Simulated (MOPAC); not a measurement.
# PM6-DH+ run of C6H15B (triethylborane)

What is the adiabatic ionisation energy of C6H15B (triethylborane) at PM6-DH+? 

The results are computed with MOPAC 23.2.5.

7 further runs of the same task are left out: 7 set aside as unsound or not needed.

**The experiment to reproduce.**

From CRC Handbook of Chemistry and Physics, for the gas at 298.15 K: heat of formation -37.7 kcal/mol.

The runs below are set against these values where they give the same quantity.

## Step 1: The molecule

C6H15B: 22 atoms, total charge 0, spin state singlet. As SMILES, `CCB(CC)CC`. All atoms were displaced at random from a relaxed shape. The run starts from this shape.

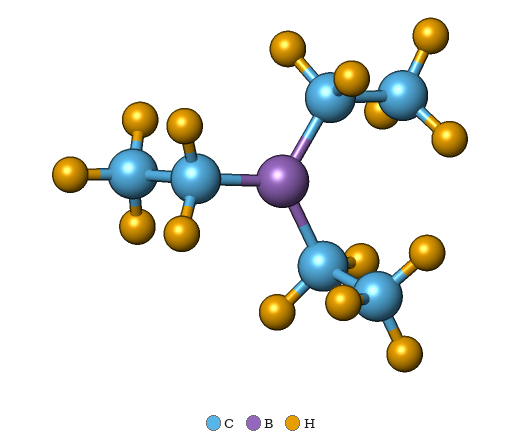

The structure, seen from a chosen angle (carbon blue, boron purple, hydrogen amber).

## Step 2: A structure relaxation at PM6-DH+

File job.mop:

```
pm6-dh+ cycles=300 mullik precise disp ef gnorm=0.01 aux(precision=6) threads=1
job C6H15B

C      2.126194 1     0.230341 1     1.323111 1
C      1.182044 1    -0.765091 1     0.646960 1
B     -0.124641 1    -0.207312 1    -0.071233 1
C     -1.275607 1    -1.207757 1    -0.399435 1
C     -2.273473 1    -1.179100 1     0.779417 1
C     -0.239287 1     1.320117 1    -0.501729 1
C      0.441629 1     1.523827 1    -1.873291 1
H      2.500904 1     0.955672 1     0.591232 1
H      2.981712 1    -0.256714 1     1.771164 1
H      1.600068 1     0.755652 1     2.105099 1
H      1.749051 1    -1.321202 1    -0.110011 1
H      0.911542 1    -1.527587 1     1.392464 1
H     -0.956643 1    -2.247945 1    -0.514252 1
H     -1.833141 1    -0.930557 1    -1.300557 1
H     -3.128352 1    -1.848088 1     0.556289 1
H     -2.689952 1    -0.180035 1     0.923954 1
H     -1.822967 1    -1.486298 1     1.701063 1
H     -1.272309 1     1.615741 1    -0.610124 1
H      0.241805 1     1.979441 1     0.204350 1
H      0.009542 1     0.903650 1    -2.621624 1
H      1.511272 1     1.277387 1    -1.815364 1
H      0.359031 1     2.559231 1    -2.165261 1
```

The run is started by

```bash
$ mopac job.mop
```

job.out:

```text
MOPAC v23.2.5
PM6-DH+ CALCULATION RESULTS
[...]
 *  GNORM      - EXIT WHEN GRADIENT NORM DROPS BELOW 0.010
[...]
           Empirical Formula: C6 H15 B  =    22 atoms
      MOLECULAR POINT GROUP   :   C1
[...]
 CYCLE:     1 TIME:   0.008 TIME LEFT:  2.00D  GRAD.:    76.648 HEAT: -37.49503
[...]
 CYCLE:   130 TIME:   0.008 TIME LEFT:  2.00D  GRAD.:     0.007 HEAT: -41.40510
[...]
     SCF FIELD WAS ACHIEVED
[...]
                              SUM =        -41.40510 KCAL/MOL = FINAL HEAT OF FORMATION
          TOTAL ENERGY            =       -995.40285 EV
          ELECTRONIC ENERGY       =      -5109.43934 EV
          CORE-CORE REPULSION     =       4114.03649 EV
          COSMO AREA              =        167.12 SQUARE ANGSTROMS
          COSMO VOLUME            =        167.70 CUBIC ANGSTROMS
          GRADIENT NORM           =          0.00735          =       0.00157 PER ATOM
          IONIZATION POTENTIAL    =          9.907676 EV
          HOMO LUMO ENERGIES (EV) =         -9.908  0.822
          NO. OF FILLED LEVELS    =         21
          MOLECULAR WEIGHT        =         97.9945         POINT GROUP:  C1
[...]
              NET ATOMIC CHARGES AND DIPOLE CONTRIBUTIONS
  ATOM NO.   TYPE          CHARGE      No. of ELECS.   s-Pop       p-Pop
    1          C          -0.432804        4.4328     1.07633     3.35647
    2          C          -0.352070        4.3521     1.08888     3.26319
    3          B           0.273361        2.7266     1.08150     1.64514
    4          C          -0.367276        4.3673     1.09149     3.27579
    5          C          -0.426842        4.4268     1.07480     3.35204
    6          C          -0.351773        4.3518     1.08913     3.26264
    7          C          -0.428517        4.4285     1.07495     3.35357
    8          H           0.143032        0.8570     0.85697
    9          H           0.134683        0.8653     0.86532
   10          H           0.140016        0.8600     0.85998
   11          H           0.143353        0.8566     0.85665
   12          H           0.141162        0.8588     0.85884
[...]
 DIPOLE           X         Y         Z       TOTAL
 POINT-CHG.     0.058    -0.033    -0.031     0.074
 HYBRID         0.010    -0.013    -0.013     0.021
 SUM            0.068    -0.046    -0.044     0.094
[...]
 * JOB ENDED NORMALLY *
[...]
```

It took 1.7 s on 1 thread of AMD EPYC 7R43 (Zen 3), shared host.

Step by step:

```tsv
step	energy from the first frame kept (eV)	largest force (eV/Å)
0	0.0000	1.4872
6	-0.1488	0.3199
12	-0.1620	0.1394
18	-0.1675	0.0798
24	-0.1688	0.0149
30	-0.1691	0.0063
36	-0.1692	0.0071
42	-0.1692	0.0040
48	-0.1693	0.0041
54	-0.1693	0.0035
60	-0.1694	0.0071
66	-0.1695	0.0027
72	-0.1695	0.0021
78	-0.1695	0.0044
84	-0.1695	0.0015
90	-0.1695	0.0016
96	-0.1695	0.0005
102	-0.1695	0.0025
108	-0.1696	0.0005
114	-0.1696	0.0013
120	-0.1696	0.0003
126	-0.1696	0.0003
129	-0.1696	0.0002
```

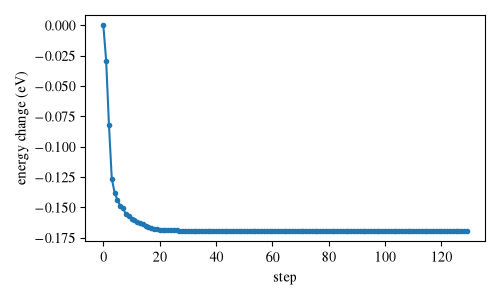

Energy along the run.

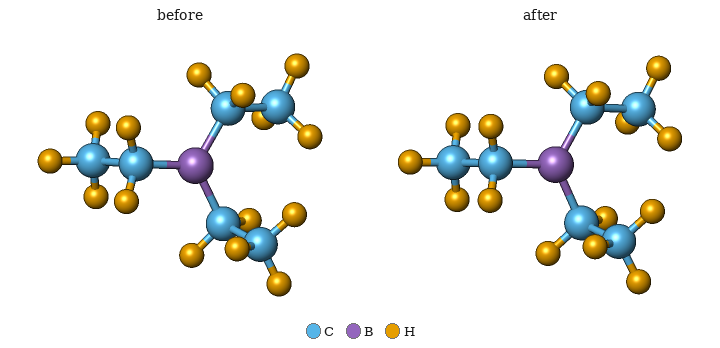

Before and after, at one scale.

After the run. Some bond lengths: C1–C2 1.514 Å, C2–B3 1.580 Å, B3–C4 1.590 Å, C4–C5 1.520 Å, B3–C6 1.585 Å, C6–C7 1.520 Å, C1–H8 1.097 Å, C1–H9 1.097 Å, C1–H10 1.097 Å, C2–H11 1.107 Å, C2–H12 1.104 Å, C4–H13 1.099 Å, C4–H14 1.101 Å, C5–H15 1.098 Å, C5–H16 1.097 Å, C5–H17 1.097 Å. Some angles: C1–C2–B3 115.4°, C2–B3–C4 117.8°, C2–B3–C6 123.2°, C4–B3–C6 119.0°, B3–C4–C5 106.6°, B3–C6–C7 106.6°, C1–C2–H11 111.3°, C1–C2–H12 111.1°, B3–C2–H11 105.0°, B3–C2–H12 107.4°.

## Step 3: The doublet cation: a geometry optimisation at PM6-DH+

File job.mop:

```
PM6-DH+ CYCLES=300 GNORM=0.05 DISP UHF CHARGE=1 DOUBLET AUX(PRECISION=9) THREADS=1
C6H15B, PM6-DH+

C 2.127800 1 0.254707 1 1.234667 1
C 1.183292 1 -0.782996 1 0.665482 1
B -0.102058 1 -0.208181 1 -0.051800 1
C -1.270009 1 -1.226024 1 -0.409496 1
C -2.278148 1 -1.145107 1 0.725376 1
C -0.261763 1 1.317087 1 -0.453251 1
C 0.443203 1 1.489474 1 -1.789334 1
H 2.495345 1 0.939746 1 0.460477 1
H 3.005550 1 -0.211633 1 1.698814 1
H 1.641153 1 0.866134 1 2.004207 1
H 1.683854 1 -1.405516 1 -0.100325 1
H 0.839409 1 -1.480747 1 1.448992 1
H -0.879858 1 -2.247141 1 -0.526522 1
H -1.724364 1 -0.941760 1 -1.371015 1
H -3.128669 1 -1.815152 1 0.545703 1
H -2.686043 1 -0.132857 1 0.840775 1
H -1.837780 1 -1.435574 1 1.687363 1
H -1.327643 1 1.580286 1 -0.525818 1
H 0.178382 1 1.961685 1 0.322243 1
H -0.003987 1 0.864829 1 -2.572514 1
H 1.508213 1 1.231877 1 -1.727505 1
H 0.383157 1 2.529476 1 -2.134606 1
```

The run is started by

```bash
$ mopac job.mop
```

job.out:

```text
MOPAC v23.2.5
PM6-DH+ CALCULATION RESULTS
[...]
 *  GNORM      - EXIT WHEN GRADIENT NORM DROPS BELOW 0.050
[...]
           Empirical Formula: C6 H15 B  =    22 atoms
      MOLECULAR POINT GROUP   :   C1
[...]
 CYCLE:     1 TIME:   0.020 TIME LEFT:  2.00D  GRAD.:   147.630 HEAT:  179.5142
[...]
 CYCLE:   165 TIME:   0.008 TIME LEFT:  2.00D  GRAD.:     0.048 HEAT:  162.6029
[...]
     SCF FIELD WAS ACHIEVED
[...]
                              SUM =        162.60292 KCAL/MOL = FINAL HEAT OF FORMATION
          TOTAL ENERGY            =       -986.55053 EV
          ELECTRONIC ENERGY       =      -5062.15519 EV
          CORE-CORE REPULSION     =       4075.60465 EV
          COSMO AREA              =        168.55 SQUARE ANGSTROMS
          COSMO VOLUME            =        168.07 CUBIC ANGSTROMS
          GRADIENT NORM           =          0.04790          =       0.01021 PER ATOM
          IONIZATION POTENTIAL    =         14.845883 EV
          ALPHA SOMO LUMO (EV)    =        -14.846 -4.540
          BETA  SOMO LUMO (EV)    =        -15.460 -7.173
          NO. OF ALPHA ELECTRONS  =         21
          NO. OF BETA  ELECTRONS  =         20
          MOLECULAR WEIGHT        =         97.9945         POINT GROUP:  C1
[...]
              NET ATOMIC CHARGES AND DIPOLE CONTRIBUTIONS
  ATOM NO.   TYPE          CHARGE      No. of ELECS.   s-Pop       p-Pop
    1          C          -0.498888        4.4989     1.08070     3.41818
    2          C          -0.203952        4.2040     1.15390     3.05005
    3          B           0.621263        2.3787     1.11275     1.26599
    4          C          -0.434852        4.4349     1.10095     3.33390
    5          C          -0.445913        4.4459     1.07636     3.36956
    6          C          -0.400183        4.4002     1.10290     3.29728
    7          C          -0.451180        4.4512     1.07671     3.37447
    8          H           0.197557        0.8024     0.80244
    9          H           0.228995        0.7710     0.77100
   10          H           0.194843        0.8052     0.80516
   11          H           0.188720        0.8113     0.81128
   12          H           0.192330        0.8077     0.80767
[...]
 DIPOLE           X         Y         Z       TOTAL
 POINT-CHG.     0.954    -0.428     0.552     1.182
 HYBRID         0.182    -0.196     0.121     0.293
 SUM            1.135    -0.623     0.673     1.460
[...]
                    (S**2)  =    0.756280
[...]
 * JOB ENDED NORMALLY *
[...]
```

Wall time 2.2 s (1 thread of AMD EPYC 7R43 (Zen 3), shared host).

The path in brief:

```tsv
step	energy from the first frame kept (eV)	largest force (eV/Å)
0	0.0000	3.9949
7	-0.6439	0.4681
14	-0.6985	0.1958
21	-0.7222	0.0872
28	-0.7262	0.0335
35	-0.7280	0.0161
42	-0.7287	0.0256
49	-0.7293	0.0109
56	-0.7303	0.0220
63	-0.7305	0.0109
70	-0.7309	0.0241
77	-0.7318	0.0085
84	-0.7321	0.0087
91	-0.7324	0.0180
98	-0.7327	0.0105
105	-0.7327	0.0282
112	-0.7330	0.0051
119	-0.7331	0.0056
126	-0.7332	0.0041
133	-0.7332	0.0033
140	-0.7332	0.0279
147	-0.7332	0.0207
154	-0.7333	0.0021
161	-0.7333	0.0016
164	-0.7333	0.0006
```

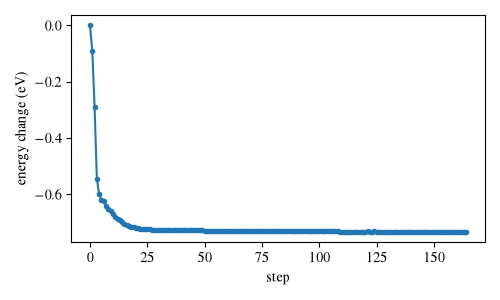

Energy along the run.

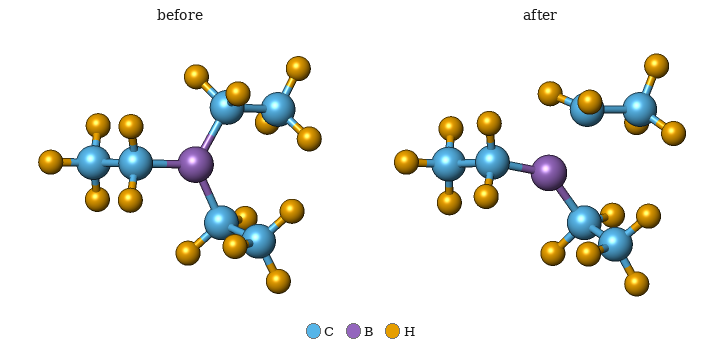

Before and after, at one scale.

After the run. Some bond lengths: C1–C2 1.460 Å, C2–B3 1.814 Å, B3–C4 1.544 Å, C4–C5 1.518 Å, B3–C6 1.549 Å, C6–C7 1.515 Å, C1–H8 1.105 Å, C1–H9 1.121 Å, C1–H10 1.104 Å, C2–H11 1.108 Å, C2–H12 1.108 Å, C4–H13 1.105 Å, C4–H14 1.116 Å, C5–H15 1.107 Å, C5–H16 1.099 Å, C5–H17 1.098 Å. Some angles: C1–C2–B3 122.5°, C2–B3–C4 113.1°, C2–B3–C6 107.9°, C4–B3–C6 139.0°, B3–C4–C5 106.2°, B3–C6–C7 106.0°, C1–C2–H11 116.2°, C1–C2–H12 116.4°, B3–C2–H11 88.2°, B3–C2–H12 88.9°.

## Step 4: Outcome

At PM6-DH+:

| quantity | value |
| --- | --- |
| run 1, PM6-DH+: total energy at the end | -36.58038 Eh |
| run 1, PM6-DH+: dipole moment | 0.09 D |
| run 1, PM6-DH+: HOMO energy | -9.91 eV |
| run 1, PM6-DH+: LUMO energy | 0.82 eV |
| run 1, PM6-DH+: HOMO–LUMO gap | 10.73 eV |
| run 1, PM6-DH+: dispersion energy | -7.81 kJ/mol |
| run 1, PM6-DH+: heat of formation | -41.4 kcal/mol |
| doublet cation: total energy at the end | -36.25506 Eh |
| doublet cation: HOMO energy (over α and β) | -14.85 eV |
| doublet cation: LUMO energy (over α and β) | -7.17 eV |
| doublet cation: dispersion energy | -8.36 kJ/mol |
| doublet cation: heat of formation | 162.6 kcal/mol |
| doublet cation: ⟨S²⟩ | 0.756 |
| adiabatic ionisation energy (to the doublet cation, no zero-point term) | 8.847 eV |

In words: The adiabatic ionisation energy (to the doublet cation, no zero-point term) is 8.85 eV (854 kJ/mol). The optimisation (run 1, PM6-DH+) took 129 steps and changed the energy by -0.170 eV. Mulliken charges (run 1, PM6-DH+) run from -0.56 on C7 to +0.40 on B3. The measured heat of formation at 298 K is -37.7 kcal/mol (CRC Handbook of Chemistry and Physics); the method is off by -3.7 kcal/mol. The optimisation (doublet cation) took 164 steps and changed the energy by -0.733 eV.
